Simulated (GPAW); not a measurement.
# Bands by layer and vacuum level of monolayer T-CdI2, part 2 of 4

Wanted: the bands by layer, the work function or ionisation potential, and valence spectra of monolayer T-CdI2. Spin–orbit coupling is left out of the bands unless a step names it.

GPAW 26.7.0; DFT, PBEsol, PAW datasets of GPAW, plane waves, scalar-relativistic.

So far, gap on the k-mesh (eV): step 2 (the crystal that the slab is cut from) 2.33.

### Step 3. Relaxing the atoms

System of this step: CdI2. The cell holds 3 atoms: 2 I and 1 Cd. Cell: a = 4.244 Å, b = 4.244 Å, c = 18.419 Å, α = 90.0°, β = 90.0°, γ = 120.0°. It derives from CdI2. How the cell was made: sheets cut from a layered crystal; 1 sheet. Regions: L1, 1 atom (1 I); L2, 1 atom (1 Cd); L3, 1 atom (1 I). Vacuum lies along c.

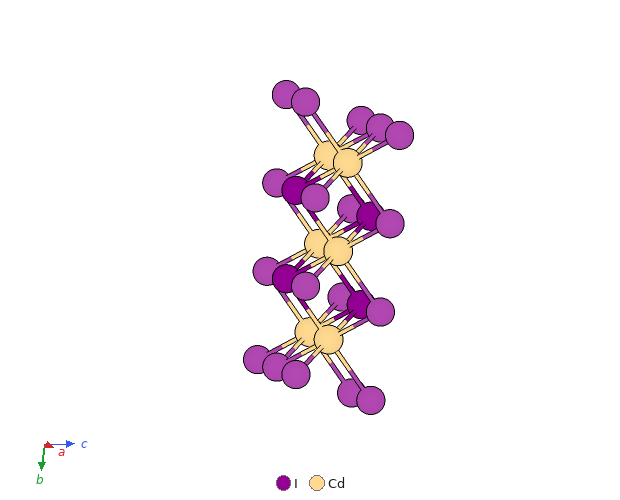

The cell of this step (iodine purple, cadmium orange). 1×2×1 cells are drawn. Some periodic images of atoms are drawn too.

Levels and vacuum steps follow bond lengths, so the atoms are relaxed first.

The input, run.py:

```python
import json
import numpy as np
from ase import Atoms
from ase.parallel import paropen
from gpaw import GPAW, PW, FermiDirac, Mixer, MixerDif, setup_paths
from ase.constraints import FixAtoms
from ase.optimize import BFGS

setup_paths.insert(0, '.')
atoms = Atoms(['I', 'Cd', 'I'],
              cell=[[4.244, 0.0, 0.0], [-2.122, 3.675412, 0.0], [0.0, 0.0, 18.418526]],
              scaled_positions=[[0.333333, 0.666667, 0.592801], [0.0, 0.0, 0.5], [0.666667, 0.333333, 0.407199]],
              pbc=(True, True, True))
params = dict(mode=PW(420),
              xc='PBEsol',
              kpts={'size': (6, 6, 1), 'gamma': True},
              occupations=FermiDirac(0.02),
              nbands=-8,
              maxiter=200,
              txt='gs.txt',
              mixer=Mixer(0.05, 8, 80))
atoms.calc = calc = GPAW(**params)
opt = BFGS(atoms, trajectory='relax.traj', logfile='relax.log')
done = opt.run(fmax=0.03, steps=45)
atoms.get_potential_energy()
ef = calc.get_fermi_level()
nk, ns = len(calc.get_ibz_k_points()), calc.get_number_of_spins()
out = dict(free=atoms.get_potential_energy(force_consistent=True), ef=ef, nel=calc.get_number_of_electrons(), cell=atoms.cell[:], frac=atoms.get_scaled_positions(wrap=False),
           eig=[[calc.get_eigenvalues(k, s) for k in range(nk)] for s in range(ns)], forces=atoms.get_forces(apply_constraint=False), done=bool(done))
out['v'] = calc.get_electrostatic_potential().mean(axis=(0, 1))
with paropen('out.json', 'w') as f:
    json.dump(out, f, default=lambda a: a.tolist())
```

On the command line:

```console
$ gpaw-setup -f PBEsol I > setup.log
$ gpaw-setup -f PBEsol Cd > setup.log
$ OMP_NUM_THREADS=1 mpirun -n 4 gpaw python run.py > run.log
```

Numbers of over 12 decimals in the logs are rounded to 6 here.

Log:

```text
__  _  _
 | _ |_)|_||  |
 |__||  | ||/\| - 26.7.0

units:  Angstrom and eV
cores:  4
OpenMP: True

Versions:

Paths:

Git-hashes:

OMP_NUM_THREADS: 1

Environment variables:
  GPAW_CPUPY:          False
  GPAW_DEBUG:          False
  GPAW_MPI_BACKEND:    cgpaw
  GPAW_MPI_OPTIONS:    None
  GPAW_NO_C_EXTENSION: False
  GPAW_NO_GPU_MPI:     False
  GPAW_TRACE:          False
  GPAW_USE_GPUS:       False

Input parameters:
  mode=PW(ecut=420.0),
  kpts=MonkhorstPack(size=(6, 6, 1), gamma=True),
  maxiter=200,
  mixer=Pulay(name='pulay', nmaxold=8, beta=0.05, weight=80, sigma=0.015, g_ss=None),
  nbands=-8,
  occupations=Occupations(name='fermi-dirac', width=0.02, fixmagmom=False),
  xc=XC(name='PBEsol')

Diagonalizing LCAO Hamiltonian
Converting LCAO to pw mode

         I

       Cd

             I

Atoms  # Å, Bohr magnetons
|   | symbol |         x |        y |         z |    initial magnetic moments |
|---|--------|-----------|----------|-----------|-----------------------------|
| 0 |      I | -0.000002 | 2.450276 | 10.918521 | ( 0.0000,  0.0000,  0.0000) |
| 1 |     Cd |  0.000000 | 0.000000 |  9.209263 | ( 0.0000,  0.0000,  0.0000) |
| 2 |      I |  2.122002 | 1.225136 |  7.500005 | ( 0.0000,  0.0000,  0.0000) |

Unit cell  # Å
| periodic |         x |        y |         z |   lengths |     angles |
|----------|-----------|----------|-----------|-----------|------------|
|      yes |  4.244000 | 0.000000 |  0.000000 |  4.244000 |  90.000000 |
|      yes | -2.122000 | 3.675412 |  0.000000 |  4.244000 |  90.000000 |
|      yes |  0.000000 | 0.000000 | 18.418526 | 18.418526 | 119.999999 |

Number of symmetries: 2
Symmetry operations  # r_c * U_cc + t_c -> r_c
|   | kind |            matrix            |
|---|------|------------------------------|
| 0 |  E   |  1, 0, 0,  0, 1, 0,  0, 0, 1 |
| 1 |  i   | -1, 0, 0,  0,-1, 0,  0, 0,-1 |

BZ-sampling:
  Number of BZ points: 36
  Number of IBZ points: 20

  Monkhorst-Pack size: [6, 6, 1]
  Monkhorst-Pack shift: [0.083333, 0.083333, 0.0]

K-points  # in reciprocal-cell coordinates
|     |                                coordinates |     weight |
|-----|--------------------------------------------|------------|
|   0 | (  0.00000000,   0.00000000,   0.00000000) | 0.02777778 |
|   1 | (  0.00000000,   0.16666667,   0.00000000) | 0.05555556 |
|   2 | (  0.00000000,   0.33333333,   0.00000000) | 0.05555556 |
|   3 | (  0.00000000,   0.50000000,   0.00000000) | 0.02777778 |
|   4 | (  0.16666667,  -0.33333333,   0.00000000) | 0.05555556 |
|   5 | (  0.16666667,  -0.16666667,   0.00000000) | 0.05555556 |
|   6 | (  0.16666667,   0.00000000,   0.00000000) | 0.05555556 |
|   7 | (  0.16666667,   0.16666667,   0.00000000) | 0.05555556 |
|   8 | (  0.16666667,   0.33333333,   0.00000000) | 0.05555556 |
|   9 | (  0.16666667,   0.50000000,   0.00000000) | 0.05555556 |
| ... |                                            |            |
|  19 | (  0.50000000,   0.50000000,   0.00000000) | 0.02777778 |

Plane wave coefficients: 5649
Cutoff: 420.0 eV

Spin-components: 1 (collinear spins)
Bands:           21
Projectors:      16
Spin-degeneracy: 2
Datatype:        complex128

  Storage: CPU
  Wave functions: 37_383_360 bytes (9_345_840 per core)
  Projectors: 40_943_680 bytes (10_235_920 per core)

Parallelization:
  kpt:    4
  domain: 1
  band:   1

Density:
  Valence electrons: 26.0
  Components: 1
  Grid points: [21 21 90]
  Charge: 0.0  # |e|

Potential:
  Grid points: [21 21 90]

species:
  I:
    name:    Iodine
    Z:       53.0
    valence: 7
    core:    46
    charge:  0.0  # [|e|]
    compensation charges:
      type: gauss
      rc: 0.37  # [Å]
      lmax: 2
    cutoffs:
      filter: 2.06  # [Å]
      core: 2.90  # [Å]
    projectors
    | kind |    occ | energy [eV] | rcut [Å] |
    |------|--------|-------------|----------|
    |   5s |  2.000 |     -17.423 |    1.164 |
    |   5p |  5.000 |      -7.100 |    1.164 |
    |    s |        |       9.788 |    1.164 |
    |    p |        |      20.112 |    1.164 |
    |    d |        |       0.000 |    1.164 |

    Using partial waves for I as LCAO basis

  Cd:
    name:    Cadmium
    Z:       48.0
    valence: 12
    core:    36
    charge:  0.0  # [|e|]
    compensation charges:
      type: gauss
      rc: 0.38  # [Å]
      lmax: 2
    cutoffs:
      filter: 2.12  # [Å]
      core: 2.62  # [Å]
    projectors
    | kind |    occ | energy [eV] | rcut [Å] |
    |------|--------|-------------|----------|
    |   5s |  2.000 |      -5.696 |    1.191 |
    |   5p |  0.000 |      -1.145 |    1.228 |
    |   4d | 10.000 |     -11.735 |    1.164 |
    |    s |        |      21.516 |    1.191 |
    |    p |        |      26.066 |    1.228 |
    |    d |        |      15.476 |    1.164 |

    Using partial waves for Cd as LCAO basis

Reference energy: -539022.310916  # eV

eigensolver:
  PPCG
  Converge bands: occupied
  niter=2

density mixing:
  Pulay-Mixer
  Linear mixing parameters: 0.05
  Old densities: 8
  Fourier metric: weight=80, sigma=0.015

occupation numbers:
  Fermi-Dirac:
    width: 0.0200  # eV

poisson solver:
  ecut: 3360.0  # eV

xc functional:
  name: PBEsol with 2 nearest neighbor stencil

Initialization done in: 1.734 s

convergence criteria:
- Maximum [total energy] change in last 3 cyles: 0.0005 eV / valence electron
- Maximum integral of absolute [dens]ity change: 0.0001 electrons / valence electron
- Maximum integral of absolute [eigenst]ate change: 4e-08 eV^2 / valence electron
maximum number of iterations: 200

SCF iterations
|iter     |     time |      energy | eigst |  dens |
|---------|----------|-------------|-------|-------|
|iter:   1|       0s |   -6.750593 | -0.88 |       |
|iter:   2|       1s |   -6.675125 | -2.60 | -1.35 |
|iter:   3|       2s |   -6.458826 | -1.83 | -1.39 |
|iter:   4|       2s |   -6.440788 | -3.38 | -1.57 |
|iter:   5|       3s |   -6.432175 | -3.42 | -1.71 |
|iter:   6|       4s |   -6.429535c| -4.10 | -2.08 |
|iter:   7|       4s |   -6.429465c| -5.19 | -2.77 |
|iter:   8|       5s |   -6.429380c| -5.28 | -2.84 |
|iter:   9|       6s |   -6.429378c| -6.14 | -3.33 |
|iter:  10|       6s |   -6.429375c| -6.67 | -3.53 |
|iter:  11|       7s |   -6.429375c| -7.70c| -4.27c|

Converged in 11 steps
SCF loop duration: 7.241 s (0.658 s/step)
Energy contributions relative to reference atoms: (reference = -539022.310916)

Energy contributions:
  Kinetic:          19.322565
  Coulomb:         -17.510385
  Zero:              0.112439
  External:          0.000000
  Xc:               -8.353994
  Entropy:          -0.000000
  Spinorbit:         0.000000
  ----------------------------
  Free energy:      -6.429375
  Extrapolated:     -6.429375

dipole moment: (-6.962481, -12.059371, 0.000119)  # |e|*Ang

Fermi level: -1.136
Eigenvalues  # (at kpt = [0.000, 0.000, 0.000])
| band index |      eig [eV] | occ [0-2] |
|------------|---------------|-----------|
|          0 |       -14.940 |     2.000 |
|        ... |               |           |
|          5 |       -10.184 |     2.000 |
|          6 |       -10.184 |     2.000 |
|          7 |        -6.284 |     2.000 |
|          8 |        -3.811 |     2.000 |
|          9 |        -3.261 |     2.000 |
|         10 |        -3.261 |     2.000 |
|         11 |        -2.953 |     2.000 |
|         12 |        -2.953 |     2.000 |
|         13 |        -0.079 |     0.000 |
|         14 |         1.457 |     0.000 |
|         15 |         3.014 |     0.000 |
|         16 |         3.113 |     0.000 |
|         17 |         3.302 |     0.000 |
|         18 |         3.302 |     0.000 |
|         19 |         4.113 |     0.000 |
[...]
Gap: 2.451 eV
Transition (v -> c):
  (s=0, k=0, n=12, [0.00, 0.00, 0.00]) -> (s=0, k=16, n=13, [0.50, 0.00, 0.00])
Direct/indirect transitions are different
Direct gap: 2.654 eV
Transition at: (s=0, k=16, n=12, [0.50, 0.00, 0.00])

Forces  # eV/Ang
|        x |        y |        z |
|----------|----------|----------|
|  0.00001 | -0.00000 | -0.08444 |  # I    0
|  0.00000 |  0.00000 |  0.00000 |  # Cd   1
| -0.00001 |  0.00000 |  0.08444 |  # I    2

Force computation time: 0.071  # s

         I

       Cd

             I

Atoms  # Å, Bohr magnetons
|   | symbol |         x |        y |         z |    initial magnetic moments |
|---|--------|-----------|----------|-----------|-----------------------------|
| 0 |      I | -0.000002 | 2.450276 | 10.917314 | ( 0.0000,  0.0000,  0.0000) |
| 1 |     Cd |  0.000000 | 0.000000 |  9.209263 | ( 0.0000,  0.0000,  0.0000) |
| 2 |      I |  2.122002 | 1.225136 |  7.501212 | ( 0.0000,  0.0000,  0.0000) |

Unit cell  # Å
| periodic |         x |        y |         z |   lengths |     angles |
|----------|-----------|----------|-----------|-----------|------------|
|      yes |  4.244000 | 0.000000 |  0.000000 |  4.244000 |  90.000000 |
|      yes | -2.122000 | 3.675412 |  0.000000 |  4.244000 |  90.000000 |
|      yes |  0.000000 | 0.000000 | 18.418526 | 18.418526 | 119.999999 |

Initialization done in: 0.173 s

convergence criteria:
- Maximum [total energy] change in last 3 cyles: 0.0005 eV / valence electron
- Maximum integral of absolute [dens]ity change: 0.0001 electrons / valence electron
- Maximum integral of absolute [eigenst]ate change: 4e-08 eV^2 / valence electron
maximum number of iterations: 200

SCF iterations
|iter     |     time |      energy | eigst |  dens |
|---------|----------|-------------|-------|-------|
|iter:   1|       8s |   -6.429595c| -5.93 |       |
|iter:   2|       9s |   -6.429592c| -7.66c| -3.72 |
|iter:   3|       9s |   -6.429582c| -6.72 | -3.80 |
|iter:   4|      10s |   -6.429580c| -7.71c| -4.25c|

Converged in 4 steps
SCF loop duration: 2.548 s (0.637 s/step)
Energy contributions relative to reference atoms: (reference = -539022.310916)

Energy contributions:
  Kinetic:          19.348198
  Coulomb:         -17.521540
  Zero:              0.109778
  External:          0.000000
  Xc:               -8.366016
  Entropy:          -0.000000
  Spinorbit:         0.000000
  ----------------------------
  Free energy:      -6.429580
  Extrapolated:     -6.429580

dipole moment: (-6.962870, -12.060045, -0.003623)  # |e|*Ang

Fermi level: -1.136
Eigenvalues  # (at kpt = [0.000, 0.000, 0.000])
| band index |      eig [eV] | occ [0-2] |
|------------|---------------|-----------|
[...]
|        ... |               |           |
[...]
Gap: 2.454 eV
Transition (v -> c):
  (s=0, k=0, n=12, [0.00, 0.00, 0.00]) -> (s=0, k=16, n=13, [0.50, 0.00, 0.00])
Direct/indirect transitions are different
Direct gap: 2.656 eV
Transition at: (s=0, k=16, n=12, [0.50, 0.00, 0.00])

Forces  # eV/Ang
|        x |        y |        z |
|----------|----------|----------|
|  0.00000 | -0.00000 | -0.07925 |  # I    0
|  0.00000 |  0.00000 |  0.00000 |  # Cd   1
| -0.00000 |  0.00000 |  0.07925 |  # I    2

Force computation time: 0.069  # s

         I

       Cd

             I

Atoms  # Å, Bohr magnetons
|   | symbol |         x |         y |         z |    initial magnetic moments |
|---|--------|-----------|-----------|-----------|-----------------------------|
| 0 |      I | -0.000001 |  2.450275 | 10.898892 | ( 0.0000,  0.0000,  0.0000) |
| 1 |     Cd | -0.000000 | -0.000000 |  9.209263 | ( 0.0000,  0.0000,  0.0000) |
| 2 |      I |  2.122001 |  1.225137 |  7.519634 | ( 0.0000,  0.0000,  0.0000) |

Unit cell  # Å
| periodic |         x |        y |         z |   lengths |     angles |
|----------|-----------|----------|-----------|-----------|------------|
|      yes |  4.244000 | 0.000000 |  0.000000 |  4.244000 |  90.000000 |
|      yes | -2.122000 | 3.675412 |  0.000000 |  4.244000 |  90.000000 |
|      yes |  0.000000 | 0.000000 | 18.418526 | 18.418526 | 119.999999 |

Initialization done in: 0.168 s

convergence criteria:
- Maximum [total energy] change in last 3 cyles: 0.0005 eV / valence electron
- Maximum integral of absolute [dens]ity change: 0.0001 electrons / valence electron
- Maximum integral of absolute [eigenst]ate change: 4e-08 eV^2 / valence electron
maximum number of iterations: 200

SCF iterations
|iter     |     time |      energy | eigst |  dens |
|---------|----------|-------------|-------|-------|
|iter:   1|      11s |   -6.434595c| -3.51 |       |
|iter:   2|      11s |   -6.433702c| -5.29 | -2.53 |
|iter:   3|      12s |   -6.431372c| -4.34 | -2.61 |
|iter:   4|      13s |   -6.430973c| -5.34 | -3.06 |
|iter:   5|      13s |   -6.430922c| -5.89 | -3.40 |
|iter:   6|      14s |   -6.430900c| -5.94 | -3.33 |
|iter:   7|      15s |   -6.430900c| -7.90c| -3.87 |
|iter:   8|      15s |   -6.430900c| -8.25c| -3.87 |
|iter:   9|      16s |   -6.430899c| -7.08 | -3.96 |
|iter:  10|      17s |   -6.430899c| -8.79c| -4.25c|

Converged in 10 steps
SCF loop duration: 6.631 s (0.663 s/step)
Energy contributions relative to reference atoms: (reference = -539022.310916)

Energy contributions:
  Kinetic:          20.302629
  Coulomb:         -18.301645
  Zero:              0.108181
  External:          0.000000
  Xc:               -8.540064
  Entropy:          -0.000000
  Spinorbit:         0.000000
  ----------------------------
  Free energy:      -6.430899
  Extrapolated:     -6.430899

dipole moment: (-6.963404, -12.060971, 0.000043)  # |e|*Ang

Fermi level: -1.136
Eigenvalues  # (at kpt = [0.000, 0.000, 0.000])
| band index |      eig [eV] | occ [0-2] |
|------------|---------------|-----------|
[...]
|        ... |               |           |
[...]
|         13 |        -0.051 |     0.000 |
|         14 |         1.436 |     0.000 |
|         15 |         3.013 |     0.000 |
|         16 |         3.109 |     0.000 |
|         17 |         3.272 |     0.000 |
|         18 |         3.272 |     0.000 |
|         19 |         4.105 |     0.000 |
|         20 |         5.260 |     0.000 |

Gap: 2.494 eV
Transition (v -> c):
  (s=0, k=0, n=12, [0.00, 0.00, 0.00]) -> (s=0, k=16, n=13, [0.50, 0.00, 0.00])
Direct/indirect transitions are different
Direct gap: 2.681 eV
Transition at: (s=0, k=16, n=12, [0.50, 0.00, 0.00])

Forces  # eV/Ang
|        x |        y |        z |
|----------|----------|----------|
|  0.00000 | -0.00000 |  0.00746 |  # I    0
|  0.00000 |  0.00000 |  0.00000 |  # Cd   1
| -0.00000 |  0.00000 | -0.00746 |  # I    2

Force computation time: 0.068  # s
```

It took 21 s on 4 MPI ranks of Intel Xeon Platinum 8488C (Sapphire Rapids), shared host.

Relaxation path:

```
step  energy less that of the first step (eV)  largest force (eV/Å)
   1                                   0.0000                0.0844
   2                                  -0.0002                0.0792
   3                                  -0.0015                0.0075
```

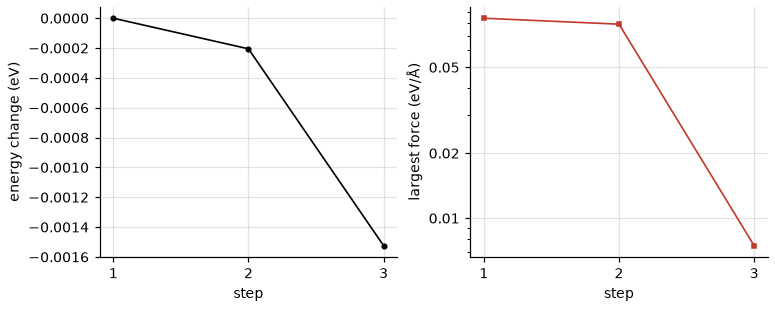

Energy and largest force along the relaxation.

The atoms that moved most (Å):

```
atom     dx     dy      dz  length
  I3  0.000  0.000   0.020   0.020
  I1  0.000  0.000  -0.020   0.020
```

Final coordinates:

```xyz
3
Lattice="4.2440 0.0000 0.0000 -2.1220 3.6754 0.0000 0.0000 0.0000 18.4185" Properties=species:S:1:pos:R:3
I     0.0000    2.4503   10.8989
Cd    0.0000    0.0000    9.2093
I     2.1220    1.2251    7.5196
```

Numbers from this step:

| Property | Result |
| --- | --- |
| free energy | -6.431 eV |
| Fermi energy | -1.136 eV |
| gap on the k-mesh | 2.494 eV |
| ionisation potential, upper face | 6.342 eV |
| upper vacuum level less the lowest empty level (Kohn–Sham affinity) | 3.848 eV |
| ionisation potential, lower face | 6.342 eV |

The relaxation ends 0.5 meV an atom lower, with a reported largest force of 0.0075 eV/Å.

[end of part 2 of 4]

[Logs are printed without paths, hosts, clocks, repeated set-up lines and the standing remarks that a program may print on its own settings, such as how far it seeks lower states.]

[Hosts, paths, dates, database ids (printed as entryN), source tags and the programs' standing remarks are cut or masked in the printed files.]

[Maps of the electrostatic potential energy from the unnamed code leave out the sawtooth potential of an applied field or a dipole correction, so their vacuum need not be flat; work functions include it.]
